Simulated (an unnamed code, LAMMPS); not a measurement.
# Site preference of F in place of O in amorphous 89SiO2-11P2O5 (mol %) (96 atoms): runs compared

Aim: make F in place of O at several sites of amorphous 89SiO2-11P2O5 (mol %) (96 atoms), relax each, and compare their energies.

Computed with the unnamed code: Kohn-Sham DFT, PBE, PAW (set soft_2), plane waves.

### Step 1. The cell as built

The cell holds 96 atoms: 25 Si, 6 P and 65 O. Cell: a = 11.262 Å, b = 11.262 Å, c = 11.262 Å, α = 90.0°, β = 90.0°, γ = 90.0°. 96 atoms (25 Si, 6 P, 65 O) placed at random at 2.24 g/cm³, melted at 5000 K for 10 ps at fixed volume with the Morse and Coulomb pair potential with partial charges (Pedone, Malavasi, Menziani, Cormack and Segre, J. Phys. Chem. B 110, 11780 (2006)). Quenched from 5000 K to 300 K at 50 K/ps and fixed volume, held 5 ps, then minimised at fixed cell.

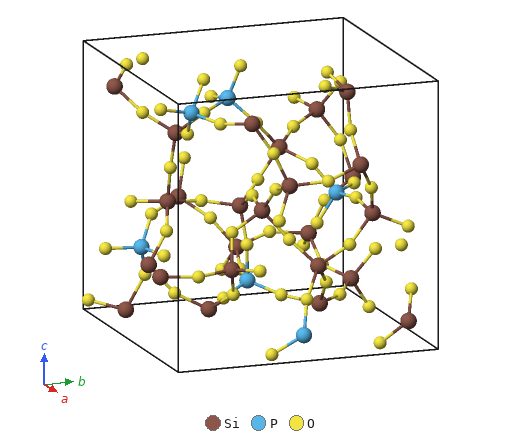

The cell as built. Bonds to atoms that aren't drawn are left out. Some periodic images of atoms are drawn too.

Limits known from the start: The quench rate of 50 K/ps is many orders above laboratory rates, so the cell is likely richer in defects and strain than a real sample. The starting topology of bonds comes from the classical model, and needn't be the one that DFT or experiment would give. The Brillouin zone is sampled at Γ only, in a cell whose shortest periodic width is 11 Å.

### Step 2. The reference run

The reference is a single point at the end of the relaxation.

Every defect cell starts from the geometry of this run and is relaxed in the fixed cell.

Its input, with most atom lines left out:

```yaml
crystal:
  lattice:
    - [11.2619, 0.0, 0.0]
    - [0.0, 11.2619, 0.0]
    - [0.0, 0.0, 11.2619]
  atoms:
    - { symbol: Si, position: [0.92981, 0.7185, 0.69594] }
    - { symbol: Si, position: [0.40137, 0.87886, 0.10557] }
    - { symbol: Si, position: [0.17782, 0.80213, 0.23169] }
    - { symbol: Si, position: [0.42435, 0.43707, 0.47307] }
    - { symbol: Si, position: [0.82567, 0.71367, 0.94919] }
    - { symbol: Si, position: [0.9124, 0.33235, 0.88527] }
    - { symbol: Si, position: [0.92967, 0.45367, 0.63356] }
    [... atom lines 8 to 96 left out ...]
kpoints:
  mp_grid: { grid: [1, 1, 1] }
hamiltonian:
  xc: pbe
scf:
  occupations: { method: fermi_dirac, width: 0.025 }
output:
  forces: true
  stress: true
  populations: true
  dos:
    method: { smearing: { sigma: 0.08 } }
    de: 0.1
    projected: { site_lists: { O: [O], P: [P], Si: [Si] } }
  eigenvalues: true
  write_density: true
  write_potential: true
  volumetric_format: npy
```

```
free energy per atom   : -597.8799 eV/atom
r.m.s. force component : 0.00603 eV/Å
pressure               : 0.1791 GPa
```

Filled and empty levels are parted by 3.07 eV (at Γ alone); a semilocal functional tends to put such gaps too low. In a disordered cell it changes from sample to sample, and tail or defect levels can set it.

### Step 3. The runs

Each row is one run, on 4 threads of Arm Neoverse V2, shared host. The free energy is the program's total, comparable only between runs with the same functional, potentials and atoms.

```
                                 run  atoms                outcome  ionic steps, all passes  free energy (eV)     time  host memory (GiB)
           Single point at the start     96              converged                        -        -57390.802     12 s                1.7
                          Relaxation     96              converged                       22        -57396.473  3.7 min                1.7
Single point at the relaxed geometry     96              converged                        -        -57396.473     22 s                1.7
          F on a site of O, site O76     96              converged                       20        -57635.577   11 min                2.9
          F on a site of O, site O78     96              converged                       16        -57635.708  8.5 min                2.9
          F on a site of O, site O95     96              converged                       21        -57634.680   12 min                2.9
          F on a site of O, site O47     96              converged                       38        -57636.461   20 min                2.9
          F on a site of O, site O90     96              converged                       31        -57634.975   18 min                2.9
          F on a site of O, site O73     96  cut at the time limit                       20        -57634.797   16 min                2.9
```

In some runs the program notes that the exchange-correlation potential is rough where the density is thin.

A closer look about site O47, the cheapest one, after relaxation: 11 atoms, nearest first, numbered in the order of the input, with positions taken from that point.

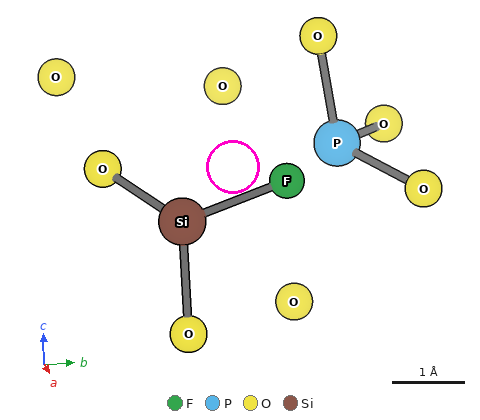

The atoms of the table, within 3.2 Å (arrows a, b, c point along x, y, z); some may hide others. A ring marks the centre wherever it is empty.

```
atom      x      y      z  distance (Å)  bonds  moment (μB)
 F47   1.61   0.57   0.11          1.71      1         0.01
 P26  -0.74   1.54   0.12          1.71      3         0.13
 O43   0.72  -1.90   0.19          2.04      2         0.00
Si25   1.85  -0.93  -0.36          2.11      4         0.00
 O94  -0.48   1.27   1.70          2.18      2         0.08
 O35  -0.63   0.89  -2.09          2.35      1         0.10
 O96   0.30   2.62  -0.36          2.66      2         0.04
 O83   1.77  -0.86  -1.98          2.79      2         0.00
 O85  -2.87   0.19   0.54          2.93      2         0.01
 O71  -2.09   2.34   0.08          3.14      2         0.06
 O92  -2.07  -2.22   0.93          3.18      1         0.00
```

The column of bonds counts only the pairs O-Si within 2.12 Å, O-P within 2.02 Å, Si-F within 1.98 Å; other neighbours, such as metal atoms beside each other in a compound, aren't counted, and periodic images can show an atom twice.

### Step 4. The sites compared

All these cells hold the same atoms, so their energies can be compared with no chemical potential.

```
 site  neighbours  mean distance (Å)  atoms within 6 Å  energy over the best site (eV)  before relaxation (eV)  gain on relaxing (eV)  moment (μB)
  O47         SiP               1.59                64                            0.00                    1.10                   4.57          1.0
  O78         Si2               1.63                65                            0.75                    0.00                   2.72          1.0
  O76         Si2               1.65                57                            0.88                    0.22                   2.81          1.0
  O90         Si2               1.63                52                            1.49                    0.41                   2.39          1.0
O73 *         Si2               1.63                57                            1.66                    0.27                   2.08            -
  O95         Si2               1.62                65                            1.78                    0.47                   2.16          1.0
```

* The relaxation didn't finish, so this cell's energy would fall further, and differences against it can move either way. Neighbours are those of the relaxed host within 2.08 Å (O-Si), 2.08 Å (O-P); other pairs aren't counted.

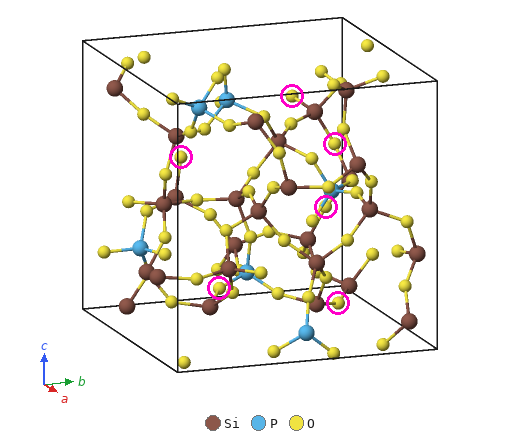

The relaxed cell with the tried sites ringed. Bonds to atoms that aren't drawn are left out. Some periodic images of atoms are drawn too.

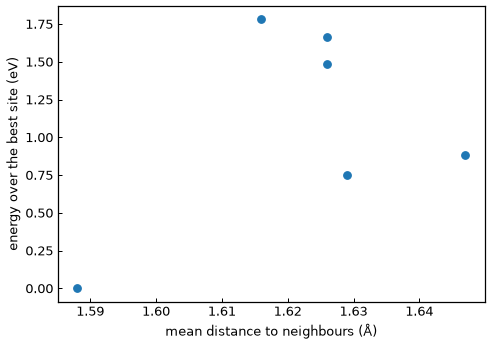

Site energy against the site's surroundings.

### Step 5. Outcome

The cheapest site is O47 (2 neighbours, SiP); the dearest, O95 (2 neighbours, Si2), costs 1.8 eV more. Over 6 sites the energy shows no clear trend with the mean distance to neighbours. At O47 (largest move 2.2 Å) other atoms changed place, so the end state is more than the plain defect. Relaxation changes the order: the best site before relaxing was O78.

Caveats: Defects are neutral and interact with their images. The reference ran with fermi-dirac smearing of 0.025 eV, but 6 of the 6 defect cells with fermi-dirac smearing of 0.025 eV, spin polarised. In a disordered cell the relaxation can also rearrange atoms far from the site. In the spin-polarised runs the search for a state of lower energy was switched off. Only 6 of the 65 O sites were tried; unless symmetry makes the others alike to these, a cheaper one may exist. A local or semilocal functional tends to spread out the unpaired spin of such defects.

The DFT runs together took 89 min of wall time.

[Logs are printed without paths, hosts, clocks, repeated set-up lines and the standing remarks that a program may print on its own settings, such as how far it seeks lower states.]

[Hosts, paths, dates, database ids (printed as entryN), source tags and the programs' standing remarks are cut or masked in the printed files.]
